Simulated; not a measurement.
**ThBr4 (I4_1/amd): the host for defect calculations**

Aim: the runs on the perfect crystal ThBr4 (I4_1/amd) that a defect calculation needs first.

Method: plane-wave PAW DFT, PBEsol; relaxation of the host's cell and atoms; PAW set soft_1, in the first sound run; inputs show where later runs differ.

## 1. Starting point

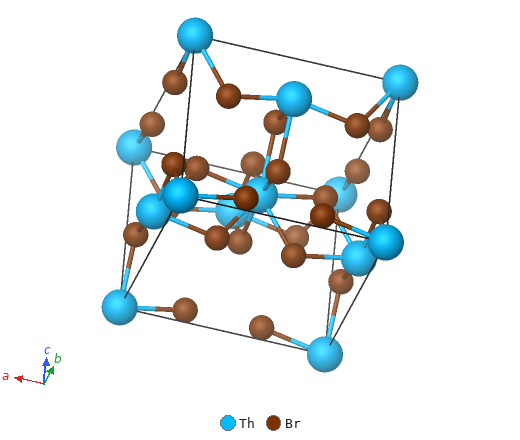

The cell as given, from a free direction (thorium blue, bromine brown). This picture shows the conventional cell, with its axes. Some periodic images of atoms are drawn too.

## 2. Host cell relaxation

Lattice and positions are set free, within the symmetry that the program keeps.

cell/input.yaml reads:

```yaml
crystal:
  lattice:
    - [-4.4949006, 4.4949006, 4.0573113]
    - [4.4949006, -4.4949006, 4.0573113]
    - [4.4949006, 4.4949006, -4.0573113]
  atoms:
    - { symbol: Th, position: [0.75, 0.25, 0.5] }
    - { symbol: Th, position: [0.0, 0.0, 0.0] }
    - { symbol: Br, position: [0.23961002, 0.92605015, 0.31355987] }
    - { symbol: Br, position: [0.67605015, 0.86249028, 0.18644013] }
    - { symbol: Br, position: [0.07394985, 0.38750972, 0.31355987] }
    - { symbol: Br, position: [0.51038998, 0.32394985, 0.18644013] }
    - { symbol: Br, position: [0.13750972, 0.32394985, 0.81355987] }
    - { symbol: Br, position: [0.07394985, 0.76038998, 0.68644013] }
    - { symbol: Br, position: [0.61249028, 0.92605015, 0.68644013] }
    - { symbol: Br, position: [0.67605015, 0.48961002, 0.81355987] }
basis:
  ecutwfc: 420
  xc_grid: 2
hamiltonian:
  xc: pbesol
  pseudopotentials: { kind: paw, paw: { folder: soft_1 }, xc_functional: pbe }
kpoints:
  mp_grid: { grid: [5, 5, 5] }
scf:
  occupations: { method: fixed }
  max_iter: 100
relax:
  f_tol: 0.005
  max_steps: 60
  cell: {}
output:
  forces: true
  stress: true
checkpoint:
  write: "../cell.run"
  compress: false
  write_wavefunctions: false
  write_every: 100000
```

On the command line:

```sh
dft run input.yaml --threads 4 --pin off --max-ram 17899MiB --backend cpu --events-out ev --progress --plain --runs-dir out
```

Numbers of over 12 decimals in the logs are rounded to 6 here.

Log:

```text
[... repeated set-up lines and file paths are left out, and long positions are rounded to six places ...]
Engine: dft, aarch64-unknown-linux-gnu
Pseudopotentials: kind: paw
Pseudopotential: Th, paw, valence charge 12, recommended cutoff 420 eV (normal), soft_1/Th.paw
Pseudopotential: Br, paw, valence charge 7, recommended cutoff 420 eV (normal), soft_1/Br.paw
Functional definition: PBEsol
  exchange = pbesol_x
  correlation = pbesol_c
Crystal: 10 atoms, lattice volume = 327.898 Å³
Basis set: ecut = 420 eV, 6417 PW (Γ), exchange–correlation on 108×108×108 points (8 copies of the dense FFT grid, shifted against one another)
Bands: 50, of which v1, the nominal top of the filled ones, is band 40 counted from 1 (39 counted from 0)
Symmetry: 16 space group operations
Space group: I41/amd (ITA 141), of the structure as read, at distance tolerance 6.9e-5 Å
k-points: 18 of 125
Non-local potential: Th, projectors of the file, l = 0: 3, l = 1: 2, l = 2: 2, l = 3: 3
Non-local potential: Br, projectors of the file, l = 0: 2, l = 1: 2, l = 2: 2
PAW form: soft (Blöchl's): semilocal exchange-correlation on the pseudo side does not see the compensation charge
PAW frozen core: Th, regenerated for the run's functional, and the local potential with it (the file was generated under x = pbe(κ = 0.804, μ = 0.219515), c = pbe(β = 0.066725))
PAW frozen core: Br, regenerated for the run's functional, and the local potential with it (the file was generated under x = pbe(κ = 0.804, μ = 0.219515), c = pbe(β = 0.066725))
PAW one-centre angular grid: Th, 590 points (default); XC on 64 Gauss nodes
PAW one-centre angular grid: Br, 110 points (default); XC on 64 Gauss nodes
Initial density: superposition of atomic densities (chi_scale 0.1, normalization cell, long waves kept (reshape's long-wave potential 0.02 eV rms))
Initial wavefunctions: pseudopotential atomic-orbital guess
Functional: x = pbesol(κ = 0.804, μ = 0.123457), c = pbesol(β = 0.046)
SCF iter   1: F=—  HF=-48039.267739 eV  |F-HF|=—  |Δ(HF+E_count)|=         —  Δρ=8.07e-2  dr2=7.58e1  ethr=3.10e-3  ⟨swp⟩=3.3  Hψ=2921  notcnv=0  defer=47
preconditioner: auto → Resta (q_TF=auto, 2.157 Å⁻¹)  ε∞=10.3  [insulator: Δε(μ)=0.277 eV  Ē_g=5.378 eV  n_scr=54 (ndim 8)  ℏωp=16.4 eV  f_vac=0.009  ε∞_Penn≈10.3]
SCF iter   2: F=—  HF=-48034.042796 eV  |F-HF|=—  |Δ(HF+E_count)|=    5.22e0  Δρ=3.11e-2  dr2=5.33e0  ethr=3.10e-3  ⟨swp⟩=5.6  Hψ=2598  notcnv=0  defer=127
SCF iter   3: F=—  HF=-48032.812929 eV  |F-HF|=—  |Δ(HF+E_count)|=    1.23e0  Δρ=1.74e-2  dr2=1.55e0  ethr=3.10e-3  ⟨swp⟩=4.3  Hψ=2135  notcnv=0  defer=83
automatic band count: iteration 3 solves 49 bands in place of 50: the levels show a gap, and the empty bands left out lie too high to hold charge; the band table lists the bands solved (type scf.n_extra_bands for more)
SCF iter   4: F=—  HF=-48032.527571 eV  |F-HF|=—  |Δ(HF+E_count)|=   2.85e-1  Δρ=9.33e-3  dr2=8.66e-1  ethr=1.94e-3  ⟨swp⟩=4.8  Hψ=2511  notcnv=0  defer=66
automatic band count: iteration 4 solves 48 bands in place of 49: the levels show a gap, and the empty bands left out lie too high to hold charge; the band table lists the bands solved (type scf.n_extra_bands for more)
SCF iter   5: F=—  HF=-48032.394355 eV  |F-HF|=—  |Δ(HF+E_count)|=   1.33e-1  Δρ=4.45e-3  dr2=2.04e-1  ethr=1.08e-3  ⟨swp⟩=3.1  Hψ=1279  notcnv=0  defer=45
SCF iter   6: F=—  HF=-48032.360313 eV  |F-HF|=—  |Δ(HF+E_count)|=   3.40e-2  Δρ=1.18e-3  dr2=1.32e-2  ethr=2.55e-4  ⟨swp⟩=3.9  Hψ=1538  notcnv=0  defer=91
SCF iter   7: F=—  HF=-48032.358641 eV  |F-HF|=—  |Δ(HF+E_count)|=   1.67e-3  Δρ=3.51e-4  dr2=1.12e-3  ethr=1.65e-5  ⟨swp⟩=4.4  Hψ=1540  notcnv=0  defer=105
SCF iter   8: F=—  HF=-48032.358498 eV  |F-HF|=—  |Δ(HF+E_count)|=   1.43e-4  Δρ=2.96e-5  dr2=7.66e-6  ethr=1.40e-6  ⟨swp⟩=3.5  Hψ=1634  notcnv=0  defer=107
SCF iter   9: F=—  HF=-48032.358402 eV  |F-HF|=—  |Δ(HF+E_count)|=   9.53e-5  Δρ=1.06e-5  dr2=1.06e-6  ethr=9.58e-9  ⟨swp⟩=2.0  Hψ=1577  notcnv=0  defer=95
SCF iter  10: F=—  HF=-48032.358403 eV  |F-HF|=—  |Δ(HF+E_count)|=   1.79e-7  Δρ=4.29e-6  dr2=1.95e-7  ethr=1.32e-9  ⟨swp⟩=2.0  Hψ=1261  notcnv=0  defer=95
SCF iter  11: F=-48032.358403 eV  HF=-48032.358403 eV  |F-HF|=2.55e-9  |Δ(HF+E_count)|=   9.90e-9  Δρ=6.32e-7  dr2=2.57e-9  ethr=1.25e-10  ⟨swp⟩=4.6  Hψ=3030  notcnv=0
SCF 1 converged in 11 iterations: F = -48032.358403 eV  dr2 = 2.57e-9
  greatest PAW one-centre occupation: 0.980 electrons in one spin orbital (limit 2), on the Th atom at site 1 (counted from 0), in its partial waves of l = 0
relax step   1: F+E_penalty+E_count = -48032.35840257 eV  Δ(F+E_penalty+E_count) = +0.000e0 eV  max|allowed force component| = 1.545e-1 eV/Å  Δτ_max = 0.0000 Å  P = -1.669 GPa  Ω = 327.898 Å³  (11 SCF iters, dr2 threshold 1.00e-7 eV, accepted)
[... the SCF cycles and remarks between the steps are left out from here to the last step ...]
relax step   2: F+E_penalty+E_count = -48032.40449655 eV  Δ(F+E_penalty+E_count) = -4.609e-2 eV  max|allowed force component| = 1.643e-1 eV/Å  Δτ_max = 0.0054 Å  P = +0.924 GPa  Ω = 311.005 Å³  energy of the carried Pulay correction = +9.311e-4 eV  (6 SCF iters, dr2 threshold 1.00e-6 eV, accepted)
relax step   3: F+E_penalty+E_count = -48032.42363417 eV  Δ(F+E_penalty+E_count) = -1.914e-2 eV  max|allowed force component| = 4.186e-2 eV/Å  Δτ_max = 0.0131 Å  P = -0.039 GPa  Ω = 314.518 Å³  energy of the carried Pulay correction = +7.334e-4 eV  (5 SCF iters, dr2 threshold 1.00e-6 eV, accepted)
relax step   4: F+E_penalty+E_count = -48032.42556005 eV  Δ(F+E_penalty+E_count) = -1.926e-3 eV  max|allowed force component| = 1.632e-2 eV/Å  Δτ_max = 0.0064 Å  P = -0.046 GPa  Ω = 315.244 Å³  energy of the carried Pulay correction = +6.928e-4 eV  (5 SCF iters, dr2 threshold 2.41e-7 eV, accepted)
relax step   5: F+E_penalty+E_count = -48032.42596126 eV  Δ(F+E_penalty+E_count) = -4.012e-4 eV  max|allowed force component| = 1.007e-2 eV/Å  Δτ_max = 0.0034 Å  P = -0.011 GPa  Ω = 314.470 Å³  energy of the carried Pulay correction = +7.361e-4 eV  (5 SCF iters, dr2 threshold 5.23e-8 eV, accepted)
relax step   6: F+E_penalty+E_count = -48032.42606047 eV  Δ(F+E_penalty+E_count) = -9.921e-5 eV  max|allowed force component| = 4.717e-3 eV/Å  Δτ_max = 0.0058 Å  P = +0.013 GPa  Ω = 314.688 Å³  energy of the carried Pulay correction = +7.239e-4 eV  (6 SCF iters, dr2 threshold 6.34e-9 eV, accepted)
Basis set: ecut = 420 eV, 6161 PW (Γ), exchange–correlation on 100×100×100 points (8 copies of the dense FFT grid, shifted against one another)
Initial wavefunctions: pseudopotential atomic-orbital guess (no wavefunctions were taken with the density)
iter 1 solved again at ethr=8.43e-8 eV; its pass at ethr=3.10e-3 eV (dr2=6.74e-5 eV) is discarded
SCF iter   1: F=—  HF=-48032.425427 eV  |F-HF|=—  |Δ(HF+E_count)|=         —  Δρ=2.68e-5  dr2=2.51e-7  ethr=8.43e-8  ⟨swp⟩=4.1  Hψ=5951  notcnv=0  defer=143
SCF iter   2: F=—  HF=-48032.425307 eV  |F-HF|=—  |Δ(HF+E_count)|=   1.20e-4  Δρ=1.36e-5  dr2=6.72e-8  ethr=3.13e-10  ⟨swp⟩=2.6  Hψ=1649  notcnv=0  defer=122
SCF iter   3: F=—  HF=-48032.425308 eV  |F-HF|=—  |Δ(HF+E_count)|=   3.36e-7  Δρ=1.12e-6  dr2=4.14e-9  ethr=8.40e-11  ⟨swp⟩=2.0  Hψ=1446  notcnv=0  defer=122
SCF iter   4: F=—  HF=-48032.425308 eV  |F-HF|=—  |Δ(HF+E_count)|=  4.66e-10  Δρ=3.06e-7  dr2=1.26e-10  ethr=5.17e-12  ⟨swp⟩=2.0  Hψ=1298  notcnv=0  defer=122
SCF iter   5: F=-48032.425308 eV  HF=-48032.425308 eV  |F-HF|=2.18e-11  |Δ(HF+E_count)|=  5.09e-11  Δρ=6.53e-8  dr2=1.00e-11  ethr=1.00e-12  ⟨swp⟩=4.7  Hψ=3157  notcnv=0
SCF 7 converged in 5 iterations: F = -48032.425308 eV  dr2 = 1.00e-11
relax step   7: F+E_penalty+E_count = -48032.42530763 eV  Δ(F+E_penalty+E_count) = +7.528e-4 eV  max|allowed force component| = 4.720e-3 eV/Å  Δτ_max = 0.0000 Å  P = +0.014 GPa  Ω = 314.688 Å³  stress off target by 1.62e-2 GPa  SCF on the basis re-selected at this cell (its energy is not comparable with the rows above)  (5 SCF iters)
basis re-selected at this cell: Δ(F+E_penalty+E_count) = +7.528e-4 eV, ΔP = +0.001 GPa vs the last step (what re-selecting the basis moved, of the pressure what is left beyond the Pulay correction that the steps carried, after the strain that the cell walked [...]
SCF converged after 5 iterations
Free energy (F): -48032.425308 eV
Harris-Foulkes:  -48032.425308 eV  (|F-HF|=2.18e-11)
Internal energy: -48032.425308 eV  (E = F + TS)
E sigma→0 (E₀):  -48032.425308 eV
Fermi energy:    4.636744 eV
--- Per-component energies (eV) ---
  E_band       = -295.651130
  E_kinetic    = 1497.768248
  E_local      = -2818.231247  (includes V_loc(G=0)·N_el)
  E_nonlocal   = 718.991115
  E_hartree    = 838.168710
  E_xc         = -2745.684408
  E_vxc        = -1229.117169  (∫ρ·V_xc dr)
  E_paw        = -41498.579589  (= ΣΔE_a)
  E_vpaw       = -141.399546  (= ΣTr[D̂ρ^β])
  E_aug_tail   = -0.000007  (compensation charges beyond the density's cutoff)
  E_ewald      = -4025.870511
  E_core_change = 1.012381  (= ΣΔE_core)
  E_smearing   = -0.000000  (= −TS)
  E_closure    = -0.000000  (closes the sum)
  Σ components = -48032.425308   (vs F -48032.425308, Δ=0.00e0)
--- Forces (eV/Å), atoms counted from 1 ---
  atom   1  Th    -0.00000000     0.00000000    -0.00000000
  atom   2  Th     0.00000000     0.00000000     0.00000000
  atom   3  Br     0.00000000    -0.00472026    -0.00151145
  atom   4  Br     0.00472026    -0.00000000    -0.00151145
  atom   5  Br    -0.00472026    -0.00000000     0.00151145
  atom   6  Br    -0.00000000     0.00472026     0.00151145
  atom   7  Br    -0.00000000    -0.00472026     0.00151145
  atom   8  Br     0.00472026    -0.00000000     0.00151145
  atom   9  Br     0.00000000     0.00472026    -0.00151145
  atom  10  Br    -0.00472026    -0.00000000    -0.00151145
  max |Σ_I F_I| component: 2.60e-17 eV/Å
--- Stress (GPa, compression-positive) ---
        0.016231       0.000000       0.000000
        0.000000       0.016231       0.000000
        0.000000      -0.000000       0.009829
  P = ⅓ Tr σ = 0.0141 GPa (0.141 kbar)
--- Relaxed structure (6 steps of the walk, 6 accepted, 1 SCFs on fresh bases) ---
  F+E_penalty+E_count = -48032.42530763 eV   max|allowed force component| = 4.720e-3 eV/Å   (the final SCF, on the basis selected at the relaxed cell)
  cell:  # Å, volume = 314.6881 Å³
    - [-4.448331, 4.448331, 3.975815]
    - [4.448331, -4.448331, 3.975815]
    - [4.448331, 4.448331, -3.975815]
  atoms:
    - { symbol: Th, position: [0.750000, 0.250000, 0.500000] }
    - { symbol: Th, position: [0, 0, 0] }
    - { symbol: Br, position: [0.240292, 0.925404, 0.314888] }
    - { symbol: Br, position: [0.675404, 0.860516, 0.185112] }
    - { symbol: Br, position: [0.074596, 0.389484, 0.314888] }
    - { symbol: Br, position: [0.509708, 0.324596, 0.185112] }
    - { symbol: Br, position: [0.139484, 0.324596, 0.814888] }
    - { symbol: Br, position: [0.074596, 0.759708, 0.685112] }
    - { symbol: Br, position: [0.610516, 0.925404, 0.685112] }
    - { symbol: Br, position: [0.675404, 0.490292, 0.814888] }
```

Run time: 28 s. Hardware: 4 threads of Arm Neoverse V2, shared host; peak memory 0.89 GiB.

Step by step:

| step | energy less that of the first step (eV) | largest force component (eV/Å) | pressure (GPa) | volume (Å³) |
| --- | --- | --- | --- | --- |
| 1 | 0.0000 | 0.1545 | -1.67 | 327.90 |
| 2 | -0.0461 | 0.1643 | 0.92 | 311.00 |
| 3 | -0.0652 | 0.0419 | -0.04 | 314.52 |
| 4 | -0.0672 | 0.0163 | -0.05 | 315.24 |
| 5 | -0.0676 | 0.0101 | -0.01 | 314.47 |
| 6 | -0.0677 | 0.0047 | 0.01 | 314.69 |
| 7* | -0.0669 | 0.0047 | 0.01 | 314.69 |

Relaxation steps marked * repeat the geometry before them on a plane-wave basis chosen anew for their cell, so energy and pressure can jump there.

Forces are held to the 16 operations that the run works with; a distortion that breaks them can't arise in this run.

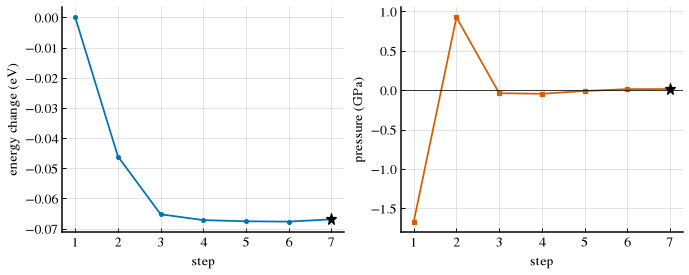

Energy and pressure along the relaxation. Stars mark steps on a basis chosen anew.

| conventional cell, symmetrised | before | after | change |
| --- | --- | --- | --- |
| a (Å) | 8.990 | 8.897 | -1.0 % |
| b (Å) | 8.990 | 8.897 | -1.0 % |
| c (Å) | 8.115 | 7.952 | -2.0 % |
| volume (Å³/atom) | 32.79 | 31.47 | -4.0 % |

The atoms that moved most (Å, as changes of fractional coordinates times the final cell):

| atom | dx | dy | dz | length |
| --- | --- | --- | --- | --- |
| Br8 | -0.012 | 0.000 | 0.005 | 0.013 |
| Br7 | 0.000 | 0.012 | 0.005 | 0.013 |
| Br5 | 0.012 | 0.000 | 0.005 | 0.013 |
| Br10 | 0.012 | 0.000 | -0.005 | 0.013 |
| Br4 | -0.012 | 0.000 | -0.005 | 0.013 |
| Br6 | 0.000 | -0.012 | 0.005 | 0.013 |
| Br9 | 0.000 | -0.012 | -0.005 | 0.013 |
| Br3 | 0.000 | 0.012 | -0.005 | 0.013 |

Numbers from this step:

```
pressure : 0.01410 GPa
```

The relaxation ends with a largest force component of 0.0047 eV/Å and a pressure of 0.01 GPa.

[end of part 1 of 5]

[Logs are printed without paths, hosts, clocks, repeated set-up lines and the standing remarks that a program may print on its own settings, such as how far it seeks lower states.]

[Hosts, paths, dates, database ids (printed as entryN), source tags and the programs' standing remarks are cut or masked in the printed files.]

[Runs of the host that timed out are not shown.]

[For some hosts the program warned that the k-mesh of the response run may be too coarse for force constants and the static dielectric constant; such warnings are not always shown.]
